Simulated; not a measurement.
# TiAl: a line through a two-coordinate scan

One line of a two-coordinate grid on TiAl (P4/mmm, No. 123; 2 atoms in the cell): strain +e along z and -e/2 along x and y is varied, at amplitude of mode 6 (311 cm⁻¹) = −0.141 Å.

Method: DFT PBEsol, scalar-relativistic, plane waves, PAW.

4 further runs of the same task are left out: 1 for a known fault of the program, 3 set aside as unsound or not needed.

### 1 The system as given

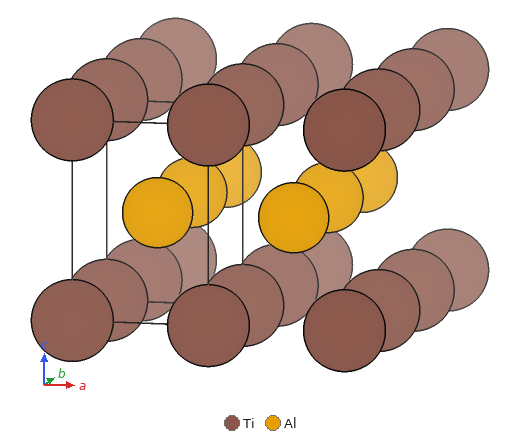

Start, viewed slightly off an axis; titanium brown, aluminium amber. 2×3×1 cells are drawn. Atoms on the faces are drawn again on the opposite ones.

As a file:

```
CELL_PARAMETERS angstrom
2.79474 0.00000 0.00000
0.00000 2.79474 0.00000
0.00000 0.00000 4.03837
ATOMIC_POSITIONS crystal
Ti 0.00000 0.00000 0.00000
Al 0.50000 0.50000 0.50000
```

It is the result of an earlier relaxation at this level (volume 15.77 Å³/atom; gap on the mesh: none (metal)).

### 2 Plan of the line

The energy is mapped over a normal mode and a strain (zone-centre modes of the cell shown) (x along [1 0 0], y along [0 1 0], z along [0 0 1] of the conventional cell).

The axes are (1) amplitude of mode 6 (311 cm⁻¹), largest displacement in the unstrained cell: 7 values from −0.141 Å; (2) strain +e along z and -e/2 along x and y: 7 values from −7.00 %.

Nothing else is relaxed (the pattern is fixed in fractional coordinates). Energies count from the relaxed high-symmetry cell. Points are written as (first, second).

The modes come from a phonon run on the reference cell, made beforehand.

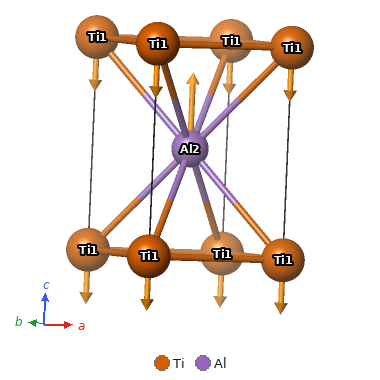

The reference structure; orange arrows give the pattern of the mode.

Displacement patterns for an amplitude of 1 (Å):

```tsv
atom	x1	y1	z1
Ti1	0.000	0.000	-0.564
Al2	0.000	0.000	1.000
```

### 3 Point (−0.141 Å, −7.00 %)

input.yaml

```yaml
crystal:
  lattice:
    - [2.8925580122, 0.0, 0.0]
    - [0.0, 2.8925580122, 0.0]
    - [0.0, 0.0, 3.7556873077]
  atoms:
    - { symbol: Ti, position: [0.0, 0.0, 0.0196808175] }
    - { symbol: Al, position: [0.5, 0.5, 0.4650849527] }
basis:
  ecutwfc: 520.0
kpoints:
  mp_grid: { grid: [16, 16, 12] }
hamiltonian:
  xc: pbesol
  pseudopotentials: { kind: paw, paw: { folder: soft_1 } }
scf:
  occupations: { method: gaussian, width: 0.15 }
output:
  forces: true
  stress: true
  eigenvalues: true
```

Started as:

```
> dft run input.yaml --threads 1 --pin off --max-ram 2048MiB --backend cpu --events-out ev --progress --plain --runs-dir out
```

The log of the run, shortened:

```text
Warning: <dir> the record states the generating functional pbe (its physics header spells it `PBE`), which answers neither for hamiltonian.xc's functional nor for the pbesol family's — results may be inconsistent (PPs are generated against a specific XC)
[...]
Warning: RAYON_NUM_THREADS=1 ignored (pool sized by the plan → 1); use --threads N
[...]
Pseudopotentials: kind: paw
Pseudopotential: Ti, paw, valence charge 12, recommended cutoff 420 eV (normal), <dir>
Pseudopotential: Al, paw, valence charge 3, recommended cutoff 420 eV (normal), <dir>
Functional definition: PBEsol
[...]
Crystal: 2 atoms, lattice volume = 31.423 Å³
Basis set: ecut = 520 eV, 837 PW (Γ), exchange–correlation on 48×48×60 points (8 copies of the dense FFT grid, shifted against one another)
Bands: 12, of which v1, the nominal top of the filled ones, is band 8 counted from 1 (7 counted from 0)
Symmetry: 8 space group operations
Space group: P4mm (ITA 99), of the structure as read, at distance tolerance 3.2e-5 Å
k-points: 315 of 3072 (time reversal used)
[...]
SCF iter   1: F=—  HF=-2999.397715 eV  |F-HF|=—  |Δ(HF+E_count)|=         —  Δρ=4.66e-2  dr2=7.78e-1  ethr=3.10e-3  ⟨swp⟩=4.8  Hψ=18882  notcnv=0
[...]
SCF iter   7: F=-2999.086068 eV  HF=-2999.086068 eV  |F-HF|=9.10e-9  |Δ(HF+E_count)|=   3.85e-7  Δρ=1.05e-5  dr2=2.03e-8  ethr=6.67e-10  ⟨swp⟩=5.5  Hψ=17415  notcnv=0
[...]
SCF converged after 7 iterations
Free energy (F): -2999.086068 eV
[...]
E sigma→0 (E₀):  -2999.075834 eV
Entropy (-TS):   -0.020469 eV (-10.234 meV/atom)
Fermi energy:    11.329452 eV
[...]
--- Forces (eV/Å), atoms counted from 1 ---
  atom   1  Ti     0.00000000     0.00000000    -1.44766486
  atom   2  Al    -0.00000000     0.00000000     1.44766097
[...]
--- Stress (GPa, compression-positive) ---
        0.394365       0.000000      -0.000000
        0.000000       0.394365       0.000000
       -0.000000       0.000000       6.150152
  P = ⅓ Tr σ = 2.3130 GPa (23.130 kbar)
--- Band table (eV; the first three rows and the last of 315) ---
  k-point 0: bands = ["-45.0059", "-21.4920", "-21.1538", "-21.1538", "2.1783", "9.4727", "10.3061", "12.2993", "13.3147", "13.3147", "14.3024", "18.7467"]
[...]
```

Run time: 25 s. Hardware: 1 thread of Arm Neoverse N1, shared host; peak memory 0.46 GiB.

On the map this point reads 196 meV.

### 4 Grid point (−0.141 Å, −4.67 %)

input.yaml: that of step 3 with these lines changed.

```diff
@@ -2,5 +2,5 @@
   lattice:
-    - [2.8925580122, 0.0, 0.0]
-    - [0.0, 2.8925580122, 0.0]
-    - [0.0, 0.0, 3.7556873077]
+    - [2.8599992675, 0.0, 0.0]
+    - [0.0, 2.8599992675, 0.0]
+    - [0.0, 0.0, 3.849781409]
   atoms:
```

Started as:

```
> dft run input.yaml --threads 1 --pin off --max-ram 2048MiB --backend cpu --events-out ev --progress --plain --runs-dir out
```

The log of the run, shortened:

```text
[...]
SCF converged after 7 iterations
Free energy (F): -2999.109823 eV
[...]
E sigma→0 (E₀):  -2999.099936 eV
Entropy (-TS):   -0.019775 eV (-9.888 meV/atom)
Fermi energy:    11.272943 eV
[...]
--- Forces (eV/Å), atoms counted from 1 ---
  atom   1  Ti     0.00000000     0.00000000    -1.44276923
  atom   2  Al    -0.00000000     0.00000000     1.44276250
[...]
--- Stress (GPa, compression-positive) ---
        0.916499       0.000000      -0.000000
        0.000000       0.916499       0.000000
       -0.000000       0.000000       4.814134
  P = ⅓ Tr σ = 2.2157 GPa (22.157 kbar)
--- Band table (eV; the first three rows and the last of 315) ---
  k-point 0: bands = ["-45.0436", "-21.5430", "-21.1612", "-21.1612", "2.1357", "9.3476", "10.2942", "11.8367", "13.3212", "13.3212", "14.3888", "18.3241"]
[...]
```

It took 26 s on 1 thread of Arm Neoverse N1, shared host; peak memory 0.46 GiB.

On the map this point reads 173 meV.

### 5 Changing settings: symmetry.detect false, mp_grid.shift [0.5, 0.5, 0.5]

input.yaml: that of step 4 with these lines changed.

```diff
@@ -8,2 +8,3 @@
     - { symbol: Al, position: [0.5, 0.5, 0.4650849527] }
+  symmetry: { detect: false }
 basis:
@@ -11,3 +12,3 @@
 kpoints:
-  mp_grid: { grid: [16, 16, 12] }
+  mp_grid: { grid: [16, 16, 12], shift: [0.5, 0.5, 0.5] }
 hamiltonian:
@@ -19,3 +20,3 @@
   forces: true
+  eigenvalues: true
   stress: true
-  eigenvalues: true
```

Started as:

```
> dft run input.yaml --threads 1 --pin off --max-ram 2048MiB --backend cpu --events-out ev --progress --plain --runs-dir out
```

The log of the run, shortened:

```text
Warning: <dir> the record states the generating functional pbe (its physics header spells it `PBE`), which answers neither for hamiltonian.xc's functional nor for the pbesol family's — results may be inconsistent (PPs are generated against a specific XC)
[...]
Warning: RAYON_NUM_THREADS=1 ignored (pool sized by the plan → 1); use --threads N
[...]
Pseudopotentials: kind: paw
Pseudopotential: Ti, paw, valence charge 12, recommended cutoff 420 eV (normal), <dir>
Pseudopotential: Al, paw, valence charge 3, recommended cutoff 420 eV (normal), <dir>
Functional definition: PBEsol
[...]
Crystal: 2 atoms, lattice volume = 31.490 Å³
Basis set: ecut = 520 eV, 855 PW (Γ), exchange–correlation on 48×48×60 points (8 copies of the dense FFT grid, shifted against one another)
Bands: 12, of which v1, the nominal top of the filled ones, is band 8 counted from 1 (7 counted from 0)
Symmetry: 1 space group operations
k-points: 1536 of 3072 (time reversal used)
[...]
SCF iter   1: F=—  HF=-2999.439926 eV  |F-HF|=—  |Δ(HF+E_count)|=         —  Δρ=4.71e-2  dr2=8.32e-1  ethr=3.10e-3  ⟨swp⟩=4.8  Hψ=92026  notcnv=0
[...]
SCF iter   7: F=-2999.108923 eV  HF=-2999.108923 eV  |F-HF|=1.29e-8  |Δ(HF+E_count)|=   5.85e-7  Δρ=1.13e-5  dr2=2.35e-8  ethr=6.67e-10  ⟨swp⟩=5.3  Hψ=84583  notcnv=0
[...]
SCF converged after 7 iterations
Free energy (F): -2999.108923 eV
[...]
E sigma→0 (E₀):  -2999.098674 eV
Entropy (-TS):   -0.020499 eV (-10.249 meV/atom)
Fermi energy:    11.275977 eV
[...]
--- Forces (eV/Å), atoms counted from 1 ---
  atom   1  Ti    -0.00000008    -0.00000013    -1.43901440
  atom   2  Al    -0.00000007    -0.00000009     1.43900345
[...]
--- Stress (GPa, compression-positive) ---
        0.879335       0.000000      -0.000000
        0.000000       0.879334      -0.000000
       -0.000000      -0.000000       4.871717
  P = ⅓ Tr σ = 2.2101 GPa (22.101 kbar)
--- Band table (eV; the first three rows and the last of 1536) ---
  k-point 0: bands = ["-45.0430", "-21.5409", "-21.1669", "-21.1664", "2.1928", "9.3193", "10.3076", "11.7649", "13.2851", "13.4323", "14.3444", "18.3827"]
[...]
```

Run time: 2.1 min. Hardware: 1 thread of Arm Neoverse N1, shared host; peak memory 1.2 GiB.

```tsv
run	ending	energy change	pressure (GPa)	gap (eV)	force (eV/Å)	cycles	time
step 4	converged	0	2.2	0.00	1.44	7	26 s
variant	converged	+0.5 meV/atom	2.2	0.00	1.44	7	2.1 min
```

Changing the use of symmetry and k-point mesh hardly moves the energy: +0.5 meV/atom. Cost: 2.1 min against 26 s.

### 6 The run at (−0.141 Å, −2.33 %)

input.yaml: that of step 4 with these lines changed.

```diff
@@ -2,5 +2,5 @@
   lattice:
-    - [2.8599992675, 0.0, 0.0]
-    - [0.0, 2.8599992675, 0.0]
-    - [0.0, 0.0, 3.849781409]
+    - [2.8273007856, 0.0, 0.0]
+    - [0.0, 2.8273007856, 0.0]
+    - [0.0, 0.0, 3.9442793477]
   atoms:
```

Started as:

```
> dft run input.yaml --threads 1 --pin off --max-ram 2048MiB --backend cpu --events-out ev --progress --plain --runs-dir out
```

The log of the run, shortened:

```text
Warning: <dir> the record states the generating functional pbe (its physics header spells it `PBE`), which answers neither for hamiltonian.xc's functional nor for the pbesol family's — results may be inconsistent (PPs are generated against a specific XC)
[...]
Warning: RAYON_NUM_THREADS=1 ignored (pool sized by the plan → 1); use --threads N
[...]
Pseudopotentials: kind: paw
Pseudopotential: Ti, paw, valence charge 12, recommended cutoff 420 eV (normal), <dir>
Pseudopotential: Al, paw, valence charge 3, recommended cutoff 420 eV (normal), <dir>
Functional definition: PBEsol
[...]
Crystal: 2 atoms, lattice volume = 31.529 Å³
Basis set: ecut = 520 eV, 855 PW (Γ), exchange–correlation on 48×48×60 points (8 copies of the dense FFT grid, shifted against one another)
Bands: 12, of which v1, the nominal top of the filled ones, is band 8 counted from 1 (7 counted from 0)
Symmetry: 8 space group operations
Space group: P4mm (ITA 99), of the structure as read, at distance tolerance 3.2e-5 Å
k-points: 315 of 3072 (time reversal used)
[...]
SCF iter   1: F=—  HF=-2999.476553 eV  |F-HF|=—  |Δ(HF+E_count)|=         —  Δρ=4.77e-2  dr2=8.90e-1  ethr=3.10e-3  ⟨swp⟩=4.9  Hψ=18895  notcnv=0
[...]
SCF iter   7: F=-2999.124459 eV  HF=-2999.124459 eV  |F-HF|=1.45e-8  |Δ(HF+E_count)|=   7.19e-7  Δρ=1.24e-5  dr2=2.94e-8  ethr=6.67e-10  ⟨swp⟩=5.4  Hψ=17363  notcnv=0
[...]
SCF converged after 7 iterations
Free energy (F): -2999.124459 eV
[...]
E sigma→0 (E₀):  -2999.114573 eV
Entropy (-TS):   -0.019771 eV (-9.885 meV/atom)
Fermi energy:    11.225617 eV
[...]
--- Forces (eV/Å), atoms counted from 1 ---
  atom   1  Ti     0.00000000     0.00000000    -1.43444415
  atom   2  Al    -0.00000000     0.00000000     1.43442954
[...]
--- Stress (GPa, compression-positive) ---
        1.567807       0.000000      -0.000000
        0.000000       1.567807       0.000000
       -0.000000       0.000000       3.662265
  P = ⅓ Tr σ = 2.2660 GPa (22.660 kbar)
--- Band table (eV; the first three rows and the last of 315) ---
  k-point 0: bands = ["-45.0712", "-21.5789", "-21.1577", "-21.1577", "2.0985", "9.2293", "10.2816", "11.4160", "13.3512", "13.3512", "14.4841", "17.9069"]
[...]
```

Run time: 26 s. Hardware: 1 thread of Arm Neoverse N1, shared host; peak memory 0.46 GiB.

Energy on the map's scale: 158 meV.

### 7 The run at (−0.141 Å, 0.00 %)

input.yaml: that of step 6 with these lines changed.

```diff
@@ -2,5 +2,5 @@
   lattice:
-    - [2.8273007856, 0.0, 0.0]
-    - [0.0, 2.8273007856, 0.0]
-    - [0.0, 0.0, 3.9442793477]
+    - [2.7947420408, 0.0, 0.0]
+    - [0.0, 2.7947420408, 0.0]
+    - [0.0, 0.0, 4.0383734491]
   atoms:
```

Started as:

```
> dft run input.yaml --threads 1 --pin off --max-ram 2048MiB --backend cpu --events-out ev --progress --plain --runs-dir out
```

The log of the run, shortened:

```text
[...]
SCF converged after 7 iterations
Free energy (F): -2999.130044 eV
[...]
E sigma→0 (E₀):  -2999.120171 eV
Entropy (-TS):   -0.019745 eV (-9.873 meV/atom)
Fermi energy:    11.192735 eV
[...]
--- Forces (eV/Å), atoms counted from 1 ---
  atom   1  Ti     0.00000000     0.00000000    -1.41689085
  atom   2  Al    -0.00000000     0.00000000     1.41685353
[...]
--- Stress (GPa, compression-positive) ---
        2.382737       0.000000      -0.000000
        0.000000       2.382737       0.000000
       -0.000000       0.000000       2.493627
  P = ⅓ Tr σ = 2.4197 GPa (24.197 kbar)
--- Band table (eV; the first three rows and the last of 315) ---
  k-point 0: bands = ["-45.0840", "-21.5958", "-21.1388", "-21.1388", "2.0663", "9.1202", "10.2708", "11.0368", "13.4061", "13.4061", "14.5920", "17.5026"]
[...]
```

Run time: 25 s. Hardware: 1 thread of Arm Neoverse N1, shared host; peak memory 0.46 GiB.

Energy on the map's scale: 153 meV.

### 8 The run at (−0.141 Å, 2.33 %)

input.yaml: that of step 7 with these lines changed.

```diff
@@ -2,5 +2,5 @@
   lattice:
-    - [2.7947420408, 0.0, 0.0]
-    - [0.0, 2.7947420408, 0.0]
-    - [0.0, 0.0, 4.0383734491]
+    - [2.762183296, 0.0, 0.0]
+    - [0.0, 2.762183296, 0.0]
+    - [0.0, 0.0, 4.1324675505]
   atoms:
```

Started as:

```
> dft run input.yaml --threads 1 --pin off --max-ram 2048MiB --backend cpu --events-out ev --progress --plain --runs-dir out
```

The log of the run, shortened:

```text
Warning: <dir> the record states the generating functional pbe (its physics header spells it `PBE`), which answers neither for hamiltonian.xc's functional nor for the pbesol family's — results may be inconsistent (PPs are generated against a specific XC)
[...]
Warning: RAYON_NUM_THREADS=1 ignored (pool sized by the plan → 1); use --threads N
[...]
Pseudopotentials: kind: paw
Pseudopotential: Ti, paw, valence charge 12, recommended cutoff 420 eV (normal), <dir>
Pseudopotential: Al, paw, valence charge 3, recommended cutoff 420 eV (normal), <dir>
Functional definition: PBEsol
[...]
Crystal: 2 atoms, lattice volume = 31.529 Å³
Basis set: ecut = 520 eV, 839 PW (Γ), exchange–correlation on 48×48×64 points (8 copies of the dense FFT grid, shifted against one another)
Bands: 12, of which v1, the nominal top of the filled ones, is band 8 counted from 1 (7 counted from 0)
Symmetry: 8 space group operations
Space group: P4mm (ITA 99), of the structure as read, at distance tolerance 3.2e-5 Å
k-points: 315 of 3072 (time reversal used)
[...]
SCF iter   1: F=—  HF=-2999.518003 eV  |F-HF|=—  |Δ(HF+E_count)|=         —  Δρ=4.82e-2  dr2=1.02e0  ethr=3.10e-3  ⟨swp⟩=4.8  Hψ=18916  notcnv=0
[...]
SCF iter   7: F=-2999.123935 eV  HF=-2999.123935 eV  |F-HF|=1.50e-8  |Δ(HF+E_count)|=   9.03e-7  Δρ=1.62e-5  dr2=6.49e-8  ethr=6.67e-10  ⟨swp⟩=3.3  Hψ=14447  notcnv=0
[...]
SCF converged after 7 iterations
Free energy (F): -2999.123935 eV
[...]
E sigma→0 (E₀):  -2999.114000 eV
Entropy (-TS):   -0.019870 eV (-9.935 meV/atom)
Fermi energy:    11.185720 eV
[...]
--- Forces (eV/Å), atoms counted from 1 ---
  atom   1  Ti     0.00000000     0.00000000    -1.37720401
  atom   2  Al    -0.00000000     0.00000000     1.37713060
[...]
--- Stress (GPa, compression-positive) ---
        3.551709       0.000000      -0.000000
        0.000000       3.551709       0.000000
       -0.000000       0.000000       0.730729
  P = ⅓ Tr σ = 2.6114 GPa (26.114 kbar)
--- Band table (eV; the first three rows and the last of 315) ---
  k-point 0: bands = ["-45.0706", "-21.5841", "-21.0925", "-21.0925", "2.0370", "9.0241", "10.2698", "10.6935", "13.4933", "13.4933", "14.7242", "17.1156"]
[...]
```

It took 25 s on 1 thread of Arm Neoverse N1, shared host; peak memory 0.46 GiB.

Energy on the map's scale: 159 meV.

### 9 The run at (−0.141 Å, 4.67 %)

input.yaml: that of step 8 with these lines changed.

```diff
@@ -2,5 +2,5 @@
   lattice:
-    - [2.762183296, 0.0, 0.0]
-    - [0.0, 2.762183296, 0.0]
-    - [0.0, 0.0, 4.1324675505]
+    - [2.7294848141, 0.0, 0.0]
+    - [0.0, 2.7294848141, 0.0]
+    - [0.0, 0.0, 4.2269654892]
   atoms:
```

Started as:

```
> dft run input.yaml --threads 1 --pin off --max-ram 2048MiB --backend cpu --events-out ev --progress --plain --runs-dir out
```

The log of the run, shortened:

```text
[...]
SCF converged after 8 iterations
Free energy (F): -2999.103137 eV
[...]
E sigma→0 (E₀):  -2999.092838 eV
Entropy (-TS):   -0.020597 eV (-10.298 meV/atom)
Fermi energy:    11.197783 eV
[...]
--- Forces (eV/Å), atoms counted from 1 ---
  atom   1  Ti    -0.00000000     0.00000000    -1.33001049
  atom   2  Al     0.00000000     0.00000000     1.33001159
[...]
--- Stress (GPa, compression-positive) ---
        4.930830       0.000000      -0.000000
        0.000000       4.930830       0.000000
       -0.000000       0.000000      -1.172074
  P = ⅓ Tr σ = 2.8965 GPa (28.965 kbar)
--- Band table (eV; the first three rows and the last of 315) ---
  k-point 0: bands = ["-45.0371", "-21.5483", "-21.0249", "-21.0249", "2.0104", "8.9385", "10.2744", "10.3834", "13.6082", "13.6082", "14.8762", "16.7435"]
[...]
```

It took 28 s on 1 thread of Arm Neoverse N1, shared host; peak memory 0.46 GiB.

Energy on the map's scale: 179 meV.

### 10 The run at (−0.141 Å, 7.00 %)

input.yaml: that of step 9 with these lines changed.

```diff
@@ -2,5 +2,5 @@
   lattice:
-    - [2.7294848141, 0.0, 0.0]
-    - [0.0, 2.7294848141, 0.0]
-    - [0.0, 0.0, 4.2269654892]
+    - [2.6969260694, 0.0, 0.0]
+    - [0.0, 2.6969260694, 0.0]
+    - [0.0, 0.0, 4.3210595905]
   atoms:
```

Started as:

```
> dft run input.yaml --threads 1 --pin off --max-ram 2048MiB --backend cpu --events-out ev --progress --plain --runs-dir out
```

The log of the run, shortened:

```text
[...]
SCF converged after 8 iterations
Free energy (F): -2999.067523 eV
[...]
E sigma→0 (E₀):  -2999.056565 eV
Entropy (-TS):   -0.021916 eV (-10.958 meV/atom)
Fermi energy:    11.227064 eV
[...]
--- Forces (eV/Å), atoms counted from 1 ---
  atom   1  Ti    -0.00000000     0.00000000    -1.28443539
  atom   2  Al     0.00000000     0.00000000     1.28442301
[...]
--- Stress (GPa, compression-positive) ---
        6.397029       0.000000      -0.000000
        0.000000       6.397029       0.000000
       -0.000000       0.000000      -2.913334
  P = ⅓ Tr σ = 3.2936 GPa (32.936 kbar)
--- Band table (eV; the first three rows and the last of 315) ---
  k-point 0: bands = ["-44.9859", "-21.4890", "-20.9389", "-20.9389", "1.9860", "8.8638", "10.1077", "10.2826", "13.7481", "13.7481", "15.0450", "16.3896"]
[...]
```

Wall time 29 s (1 thread of Arm Neoverse N1, shared host); peak memory 0.47 GiB.

That is 215 meV from the zero.

### 11 Results

| strain +e along z and -e/2 along x and y (%) | step | energy (meV) | slope (meV per %) | pressure (GPa) | largest force on an atom (eV/Å) |
| --- | --- | --- | --- | --- | --- |
| −7.00 | 3 | 196 | −12.2 | 2.31 | 1.448 |
| −4.67 | 4 | 173 | −8.2 | 2.22 | 1.443 |
| −2.33 | 6 | 158 | −4.3 | 2.27 | 1.434 |
| 0.00 | 7 | 153 | −0.2 | 2.42 | 1.417 |
| 2.33 | 8 | 159 | 5.7 | 2.61 | 1.377 |
| 4.67 | 9 | 179 | 12.1 | 2.90 | 1.330 |
| 7.00 | 10 | 215 | 18.3 | 3.29 | 1.284 |

Energies count from the relaxed high-symmetry cell. Slopes come from the forces (and the stress, where the cell changes), not from differences of energies.

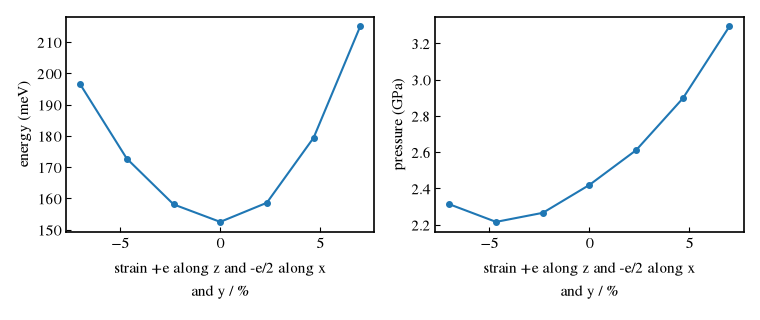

Energy and pressure along the line.

```tsv
run	outcome
step 5, run with symmetry.detect false, mp_grid.shift [0.5, 0.5, 0.5] (against step 4)	+0.5 meV/atom
```

**Reading.** The lowest point of the line is at 0.00 %, 153 meV from the zero. Energies and slopes round the minimum, fitted together, put the minimum at 0.105 %, with a curvature of about 2.2 meV per %². The well is lopsided: two grid steps out, the energy rises by 20 meV towards smaller values and 27 meV towards larger ones. The highest point computed, at 7.00 %, lies 63 meV above the lowest. This is one cut through a surface in two coordinates; the map's lowest point lies off it. With the other coordinates free, the energies away from the reference would be the same or lower.
